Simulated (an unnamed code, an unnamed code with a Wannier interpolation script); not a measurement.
## From a coarse GW mesh to bands everywhere: CaMoO4 (I4_1/a)

Wanted: quasiparticle gap and band widths of CaMoO4 (I4_1/a) over the whole zone.

Main program and level: unnamed code; LDA, Wannier functions and G0W0, plane waves, PAW.

**The experiments to reproduce.**

- Gap 4.5 ± 0.05 eV: direct optical gap from absorption edge; optical absorption; bulk crystal (thin platelet cleaved from flux-grown single crystal) (“The high-pressure behavior of CaMoO4”, 2017, arxiv:1709.09825).

## (1) The structure

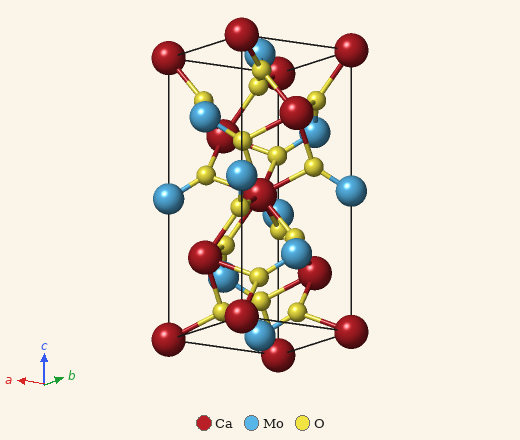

The cell as given, from a free direction (calcium red, molybdenum blue, oxygen yellow). This picture shows the conventional cell, with its axes. Some periodic images of atoms are drawn too.

The cell and positions come from the Crystallography Open Database and are kept as given unless a step says otherwise. The default PAW set here is soft_2. Its files were made with PBE.

## (2) LDA bands

Levels along a band path, at the cheap level, show where the edges lie and whether the meshes to come will hold them.

This step: DFT, LDA, plane waves, PAW.

Input file input.yaml:

```yaml
crystal:
  lattice:
    - [-2.6118, 2.6118, 5.71425]
    - [2.6118, -2.6118, 5.71425]
    - [2.6118, 2.6118, -5.71425]
  atoms:
    - { symbol: Ca, position: [0.75, 0.25, 0.5] }
    - { symbol: Ca, position: [0.0, 0.0, 0.0] }
    - { symbol: Mo, position: [0.25, 0.75, 0.5] }
    - { symbol: Mo, position: [0.5, 0.5, 0.0] }
    - { symbol: O, position: [0.57776, 0.98246, 0.89142] }
    - { symbol: O, position: [0.73246, 0.34104, 0.9047] }
    - { symbol: O, position: [0.09104, 0.68634, 0.10858] }
    - { symbol: O, position: [0.43634, 0.82776, 0.0953] }
    - { symbol: O, position: [0.17224, 0.26754, 0.60858] }
    - { symbol: O, position: [0.01754, 0.90896, 0.5953] }
    - { symbol: O, position: [0.65896, 0.56366, 0.39142] }
    - { symbol: O, position: [0.31366, 0.42224, 0.4047] }
kpoints:
  mp_grid: { grid: [4, 4, 4] }
  band_path:
    path:
      - [[0.0, 0.0, 0.0], [0.0, 0.0, 0.5], [0.25, 0.25, 0.25], [0.0, 0.5, 0.0], [0.0, 0.0, 0.0], [0.5, 0.5, -0.5], [0.30222776, 0.69777224, -0.30222776]]
      - [[-0.30222776, 0.30222776, 0.30222776], [0.0, 0.0, 0.0]]
      - [[0.0, 0.0, 0.5], [-0.10445551, 0.10445551, 0.5]]
      - [[0.5, 0.5, -0.10445551], [0.5, 0.5, -0.5]]
    npoints: 10
hamiltonian:
  xc: lda
scf:
  occupations: { method: fermi_dirac, width: 0.02 }
  n_extra_bands: 82
output:
  eigenvalues: true
  fatbands: true
  write_density: true
  write_potential: true
  elf: true
  volumetric_format: npy
```

On the command line:

```console
> dft run input.yaml --threads 3 --pin off --max-ram 92160MiB --backend cuda --events-out ev --progress --plain --runs-dir out --devices 1 --max-vram 13GiB  # rebuilt from the run's record
```

Numbers of over 12 decimals in the logs are rounded to 6 here.

The program printed:

```text
scf.n_extra_bands = 82 over 48 filled bands (N_el = 96.0): the run solves 130 bands
GPUs: using 1 of 1 available (devices: 1).
Engine: dft, x86_64-unknown-linux-gnu
Pseudopotentials: kind: paw
Pseudopotential: Ca, paw, valence charge 10, recommended cutoff 420 eV (normal), Ca.paw
Pseudopotential: Mo, paw, valence charge 14, recommended cutoff 420 eV (normal), Mo.paw
Pseudopotential: O, paw, valence charge 6, recommended cutoff 420 eV (normal), O.paw
Functional definition: SPW92
  exchange = slater_x
  correlation = pw_c
device memory: the entry about to start is reckoned to put 6.1 GiB on a device that reports 36.7 GiB free (of which the cap on the GPU budget leaves the run 13.0 GiB)
GPU FFT provider: cuFFT
GPU libraries: cuBLAS 13.8.2, cuFFT 12.4.0, cuSOLVER 12.3.4
Crystal: 12 atoms, lattice volume = 155.919 Å³
Basis set: ecut = 420 eV, 3067 PW (Γ)
Bands: 130, of which v1, the nominal top of the filled ones, is band 48 counted from 1 (47 counted from 0)
Symmetry: 8 space group operations
Space group: I41/a (ITA 88), of the structure as read, at distance tolerance 5.4e-5 Å
k-points: 14 of 64
Non-local potential: Ca, projectors of the file, l = 0: 3, l = 1: 2, l = 2: 2
Non-local potential: Mo, projectors of the file, l = 0: 3, l = 1: 2, l = 2: 2, l = 3: 1
Non-local potential: O, projectors of the file, l = 0: 2, l = 1: 2, l = 2: 1
PAW form: soft (Blöchl's): semilocal exchange-correlation on the pseudo side does not see the compensation charge
PAW frozen core: Ca, regenerated for the run's functional, and the local potential with it (the file was generated under x = pbe(κ = 0.804, μ = 0.219515), c = pbe(β = 0.066725))
PAW frozen core: Mo, regenerated for the run's functional, and the local potential with it (the file was generated under x = pbe(κ = 0.804, μ = 0.219515), c = pbe(β = 0.066725))
PAW frozen core: O, regenerated for the run's functional, and the local potential with it (the file was generated under x = pbe(κ = 0.804, μ = 0.219515), c = pbe(β = 0.066725))
PAW one-centre angular grid: Ca, 110 points (default); XC on 64 Gauss nodes
PAW one-centre angular grid: Mo, 590 points (default); XC on 64 Gauss nodes
PAW one-centre angular grid: O, 110 points (default); XC on 64 Gauss nodes
Initial density: superposition of atomic densities (neutral atoms: chi_scale 0, normalization atom), corrected by the library's trained network
Initial wavefunctions: pseudopotential atomic-orbital guess
GPU buffer pool allocated for 110592 grid points (all kernels)
GPU transforms: local potential and band sums: pruned to the plane-wave sphere, on 45×45×45
Functional: x = slater, c = lda
SCF iter   1: F=—  HF=-17683.893151 eV  |F-HF|=—  |Δ(HF+E_count)|=         —  Δρ=1.76e-2  dr2=4.46e-1  ethr=1.77e-3  ⟨swp⟩=5.9  Hψ=9278  notcnv=0  defer=541
preconditioner: auto → Resta (q_TF=auto, 2.516 Å⁻¹)  ε∞=2.0  [insulator: Δε(μ)=3.256 eV  Ē_g=26.159 eV  σ=0.020 eV  W_gap=1.00  n_scr=36 (ndim 8)  ℏωp=25.9 eV  f_vac=0.040  D(μ)=0.00/eV (n_scr^D=0)  ε∞_Penn≈2.0]
SCF iter   2: F=—  HF=-17683.847365 eV  |F-HF|=—  |Δ(HF+E_count)|=   4.58e-2  Δρ=1.26e-2  dr2=2.99e-1  ethr=4.64e-4  ⟨swp⟩=2.9  Hψ=2545  notcnv=0  defer=1092
SCF iter   3: F=—  HF=-17683.794340 eV  |F-HF|=—  |Δ(HF+E_count)|=   5.30e-2  Δρ=3.05e-3  dr2=1.05e-2  ethr=3.11e-4  ⟨swp⟩=2.0  Hψ=1118  notcnv=0  defer=1092
SCF iter   4: F=—  HF=-17683.791791 eV  |F-HF|=—  |Δ(HF+E_count)|=   2.55e-3  Δρ=1.01e-3  dr2=1.03e-3  ethr=1.09e-5  ⟨swp⟩=2.0  Hψ=1011  notcnv=0  defer=1092
SCF iter   5: F=—  HF=-17683.791678 eV  |F-HF|=—  |Δ(HF+E_count)|=   1.13e-4  Δρ=1.64e-4  dr2=4.56e-5  ethr=1.07e-6  ⟨swp⟩=2.6  Hψ=1303  notcnv=0  defer=1092
SCF iter   6: F=—  HF=-17683.791458 eV  |F-HF|=—  |Δ(HF+E_count)|=   2.21e-4  Δρ=2.49e-5  dr2=1.16e-6  ethr=4.75e-8  ⟨swp⟩=2.0  Hψ=939  notcnv=0  defer=1092
SCF iter   7: F=-17683.791458 eV  HF=-17683.791458 eV  |F-HF|=8.69e-9  |Δ(HF+E_count)|=   9.71e-8  Δρ=4.78e-6  dr2=2.84e-8  ethr=1.04e-10  ⟨swp⟩=11.5  Hψ=11050  notcnv=0
SCF 1 converged in 7 iterations: F = -17683.791458 eV  dr2 = 2.84e-8
[...]
device memory: the entry about to start is reckoned to put 4.8 GiB on a device that reports 36.2 GiB free (of which the cap on the GPU budget leaves the run 13.0 GiB)
NSCF: frozen V_eff on 94 k-points
SCF converged after 7 iterations
Free energy (F): -17683.791458 eV
Harris-Foulkes:  -17683.791458 eV  (|F-HF|=8.69e-9)
Internal energy: -17683.791458 eV  (E = F + TS)
E sigma→0 (E₀):  -17683.791458 eV
Fermi energy:    8.319625 eV
--- Per-component energies (eV) ---
  E_band       = -765.393003
  E_kinetic    = 2820.990817
  E_local      = -6835.474363  (includes V_loc(G=0)·N_el)
  E_nonlocal   = 823.650272
  E_hartree    = 2340.133012
  E_xc         = -1210.996407
  E_vxc        = -1537.544621  (∫ρ·V_xc dr)
  E_paw        = -8985.192291  (= ΣΔE_a)
  E_vpaw       = -717.305913  (= ΣTr[D̂ρ^β])
  E_aug_tail   = 0.020161  (compensation charges beyond the density's cutoff)
  E_ewald      = -6639.209996
  E_core_change = 2.287336  (= ΣΔE_core)
  E_smearing   = -0.000000  (= −TS)
  E_closure    = -0.000000  (closes the sum)
  Σ components = -17683.791458   (vs F -17683.791458, Δ=0.00e0)
--- Band table (eV; the first three rows and the last of 14) ---
  k-point 0: bands = [... 44 lower, 5.9092, 6.2714, 6.6038, 6.6038, 10.0173, 10.4478, 10.7814, 10.8217, ... 78 higher]
  k-point 1: bands = [... 44 lower, 6.0766, 6.1413, 6.1587, 6.4271, 10.2278, 10.6253, 10.6312, 10.9446, ... 78 higher]
  k-point 2: bands = [... 44 lower, 6.0344, 6.0344, 6.1467, 6.1467, 10.3316, 10.3316, 10.8727, 10.8727, ... 78 higher]
  k-point 13: bands = [... 44 lower, 6.1629, 6.1629, 6.5347, 6.5347, 10.2354, 10.2354, 10.5134, 10.5134, ... 78 higher]
```

It took 16 s on 1 × NVIDIA H100 80GB HBM3 (shared by 6 runs) with 3 threads of AMD EPYC 7R13 (Zen 3), shared host; peak memory 1.1 GiB; 34 s of CPU time.

Numbers from this step:

```
filled bands         : 48
gap                  : 3.413 eV
valence top at       : Γ
conduction bottom at : Γ
least direct gap     : 3.413 eV
```

The gap is direct, at Γ.

The electronic bands at the labelled points (eV, zero at the top of the highest nominally filled band):

```csv
point,band 45,band 46,band 47,band 48,band 49,band 50,band 51,band 52
Γ,-0.69,-0.33,0.00,0.00,3.41,3.84,4.18,4.22
X,-0.57,-0.57,-0.46,-0.46,3.73,3.73,4.27,4.27
P,-0.55,-0.55,-0.49,-0.49,3.73,3.73,4.27,4.27
N,-0.62,-0.56,-0.33,-0.27,3.80,3.96,4.03,4.23
Γ,-0.69,-0.33,0.00,0.00,3.41,3.84,4.18,4.22
M,-0.44,-0.44,-0.07,-0.07,3.63,3.63,3.91,3.91
S,-0.60,-0.47,-0.32,-0.14,3.83,3.87,4.04,4.11
jump to S0,-0.60,-0.47,-0.32,-0.14,3.83,3.87,4.04,4.11
Γ,-0.69,-0.33,0.00,0.00,3.41,3.84,4.18,4.22
jump to X,-0.57,-0.57,-0.46,-0.46,3.73,3.73,4.27,4.27
R,-0.64,-0.53,-0.41,-0.34,3.70,3.83,4.19,4.23
jump to G,-0.64,-0.53,-0.41,-0.34,3.70,3.83,4.19,4.23
M,-0.44,-0.44,-0.07,-0.07,3.63,3.63,3.91,3.91
```

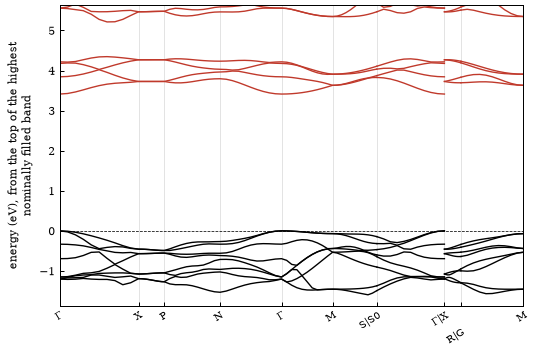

Electronic bands along the path; lines of filled and empty bands in two colours.

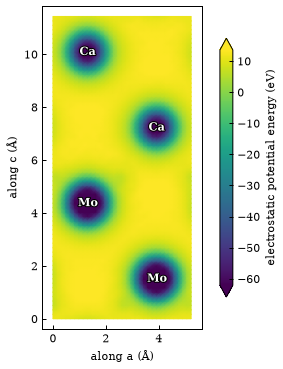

Electrostatic potential energy in the ac plane of the conventional cell at fractional y = 0.000, with atoms of Ca and Mo within 0.2 Å of it. With pseudopotentials it is smooth inside the atoms' cores, unlike the true potential. The map starts off the cell's origin, so that atoms lie inside it.

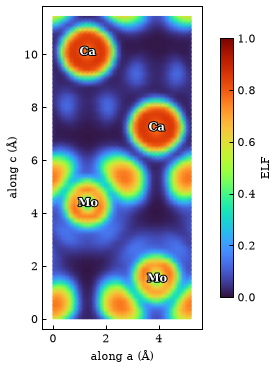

ELF in the ac plane of the conventional cell at fractional y = 0.000, with atoms of Ca and Mo within 0.2 Å of it. It is the smooth field of the valence electrons, not physical close to the nuclei. The map starts off the cell's origin, so that atoms lie inside it.

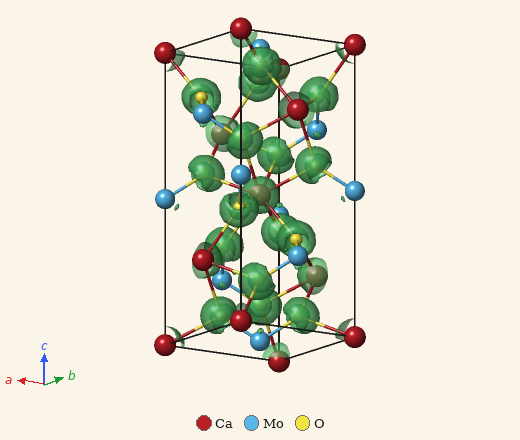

Surface of ELF = 0.79.

## (3) Wannier functions (Mo:4d O:2p) on 8×8×8

Localised functions give a small Hamiltonian that interpolates between mesh points at no cost.

This step: maximally localised Wannier functions, LDA, plane waves, PAW.

input.yaml, the sections that differ from step 2:

```yaml
kpoints:
  mp_grid: { grid: [4, 4, 4] }
scf:
  occupations: { method: fixed }
  n_extra_bands: 82
output:
  wannier:
    kmesh: [8, 8, 8]
    projections: [{ species: Mo, l: d, shell: 4 }, { species: O, l: p, shell: 2 }]
    minimise: true
    write_hr: true
    seedname: w
    conv_tol: 1.0e-07
    max_iter: 4000
    disentanglement:
      window: [1.7, 15.52]
      frozen_window: [1.7, 12.52]
      conv_tol: 1.0e-08
# crystal, hamiltonian: as in step 2
```

The program printed:

```text
[...]
GPUs: using 1 of 1 available (devices: 1).
[...]
GPU FFT provider: cuFFT
GPU libraries: cuBLAS 13.8.2, cuFFT 12.4.0, cuSOLVER 12.3.4
Crystal: 12 atoms, lattice volume = 155.919 Å³
Basis set: ecut = 420 eV, 3067 PW (Γ)
Bands: 130, of which v1, the nominal top of the filled ones, is band 48 counted from 1 (47 counted from 0)
Symmetry: 8 space group operations
[...]
k-points: 14 of 64
[...]
GPU buffer pool allocated for 110592 grid points (all kernels)
[...]
SCF iter   1: F=—  HF=-17683.893772 eV  |F-HF|=—  |Δ(HF+E_count)|=         —  Δρ=1.74e-2  dr2=4.26e-1  ethr=1.77e-3  ⟨swp⟩=4.0  Hψ=6714  notcnv=0  defer=1098
[...]
SCF iter   7: F=-17683.791458 eV  HF=-17683.791458 eV  |F-HF|=1.46e-9  |Δ(HF+E_count)|=   2.77e-7  Δρ=2.21e-6  dr2=6.82e-9  ethr=1.04e-10  ⟨swp⟩=13.3  Hψ=13445  notcnv=0
SCF 1 converged in 7 iterations: F = -17683.791458 eV  dr2 = 6.82e-9
[...]
NSCF: frozen V_eff on 14 k-points
the band table was solved once the SCF had ended and its energy, with any forces and stress, was formed, with the checks that follow a solve (6586 applications of the Hamiltonian). They found nothing against the state; the energy, forces and stress were not computed again (output.eigenvalues in the input reference)
[...]
the Wannier pass solved 81 of the 512 points of its mesh, and has the states at the others by symmetry: states obtained by the crystal's operations at points that were solved too leave a residual of 3.52e-13 eV (read by the count's bands and the next), within 1.11e-5 eV
SCF converged after 7 iterations
Free energy (F): -17683.791458 eV
[...]
Internal energy: -17683.791458 eV  (E = F + TS)
E sigma→0 (E₀):  -17683.791458 eV
Fermi energy:    6.603804 eV
[...]
--- Band table (eV; the first three rows and the last of 14) ---
  k-point 0: bands = [... 44 lower, 5.9091, 6.2713, 6.6038, 6.6038, 10.0173, 10.4478, 10.7813, 10.8216, ... 78 higher]
  k-point 1: bands = [... 44 lower, 6.0766, 6.1412, 6.1586, 6.4271, 10.2277, 10.6253, 10.6311, 10.9446, ... 78 higher]
  k-point 2: bands = [... 44 lower, 6.0344, 6.0344, 6.1467, 6.1467, 10.3316, 10.3316, 10.8727, 10.8727, ... 78 higher]
  k-point 13: bands = [... 44 lower, 6.1628, 6.1628, 6.5347, 6.5347, 10.2354, 10.2354, 10.5134, 10.5134, ... 78 higher]
Wannier search: line search 1 of at most 4000: gauge-dependent spread (as the search counts it) 1.3174339 Å², largest recent change 7.7e-1 Å² and fall left 5.3e-4 Å² against conv_tol 1.0e-7 Å², 0 stops escaped
```

Elapsed: 51 s, on 1 × NVIDIA H100 80GB HBM3 (shared by 6 runs) with 3 threads; peak memory 2.5 GiB.

w.win, one line in 2:

```text
! dft wannier90 interface
! states of the run's bands (counted from 1): 1-68
num_wann  = 34
conv_tol = 1e-7
dis_win_min = 1.7
dis_froz_min = 1.7
dis_num_iter = 10000
guiding_centres = true
write_hr = true
begin unit_cell_cart
                  -2.6118                   2.6118                  5.71425
                   2.6118                   2.6118                 -5.71425

Ca                      0.75                     0.25                      0.5
Mo                      0.25                     0.75                      0.5
O                    0.57776                  0.98246                  0.89142
O                    0.09104                  0.68634                  0.10858
O                    0.17224                  0.26754                  0.60858
O                    0.65896                  0.56366                  0.39142
end atoms_frac
mp_grid = 8 8 8
```

This step gave:

- gauge-invariant spread: 38.82 Å²
- diagonal spread: 0.007269 Å²
- off-diagonal spread: 1.164 Å²
- total spread: 39.99 Å²
- least projectability: 0.5358
- localisation steps: 38
- disentanglement steps: 129
- r.m.s. interpolation error: 2.21e-4 eV
- r.m.s. error near the gap: 2.83e-4 eV

Near the gap the model misses directly solved bands by 0.3 meV r.m.s. and by 8 meV at most in the window tested. This tests the starting bands, not the corrections carried with them.

Wannier functions, by row:

```csv
function,x (Å),y (Å),z (Å),spread (Å²),nearest atom,distance (Å)
1,2.65,0.054,2.746,1.872,Mo3,0.129
2,2.643,0.08,2.907,1.63,Mo3,0.1
3,2.574,-0.054,2.746,1.872,Mo3,0.129
4,2.58,-0.08,2.907,1.63,Mo3,0.1
5,2.612,0,2.979,1.453,Mo3,0.122
6,-0.054,0.038,5.603,1.872,Mo4,0.129
7,0.054,-0.038,5.603,1.872,Mo4,0.129
8,-0.08,0.031,5.764,1.63,Mo4,0.1
9,0.08,-0.031,5.764,1.63,Mo4,0.1
10,0,0,5.836,1.453,Mo4,0.122
11,3.358,1.335,3.916,1.042,O5,0.117
12,3.468,1.324,3.787,0.994,O5,0.104
13,3.389,1.287,3.823,0.848,O5,0.016
14,1.277,3.358,1.059,1.042,O6,0.117
15,1.325,3.389,0.966,0.848,O6,0.016
16,1.288,3.468,0.93,0.994,O6,0.104
17,1.865,-1.335,3.916,1.042,O7,0.117
18,1.755,-1.324,3.787,0.994,O7,0.104
19,1.835,-1.287,3.823,0.848,O7,0.016
20,1.335,-0.747,6.773,1.042,O8,0.117
21,1.287,-0.777,6.68,0.848,O8,0.016
22,1.324,-0.856,6.644,0.994,O8,0.104
23,1.865,1.276,-1.059,1.041,O9,0.117
24,1.755,1.288,-0.93,0.994,O9,0.104
25,1.835,1.325,-0.966,0.849,O9,0.016
26,3.947,-0.747,1.799,1.041,O10,0.117
27,3.898,-0.777,1.892,0.849,O10,0.016
28,3.935,-0.857,1.927,0.994,O10,0.104
29,0.747,1.335,4.656,1.041,O11,0.117
30,0.857,1.324,4.784,0.994,O11,0.104
31,0.777,1.287,4.749,0.849,O11,0.016
32,1.276,0.747,1.799,1.041,O12,0.117
33,1.325,0.777,1.892,0.849,O12,0.016
34,1.288,0.857,1.927,0.994,O12,0.104
```

Frozen up to 5.91 eV; above it the model need not follow the bands. Electronic bands along the path, in eV, zero at the valence-band top:

(Unchanged from step 2.)

The same for Kohn-Sham, solved directly:

(Unchanged from step 2.)

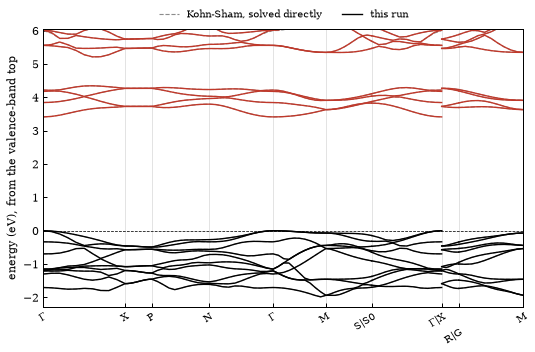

Electronic bands along the path; lines of filled and empty bands in two colours; dashed: Kohn-Sham, solved directly.

[end of part 1 of 2]

[Paths, hosts, dates, memory and timing lines, banners, echoed tables and standing remarks are left out of the program output.]

[Logs are printed without paths, hosts, clocks, repeated set-up lines and the standing remarks that a program may print on its own settings, such as how far it seeks lower states.]

[Runs of the session that timed out or met a known fault of the program may be left out.]

[Hosts, paths, dates, database ids (printed as entryN), source tags and the programs' standing remarks are cut or masked in the printed files.]
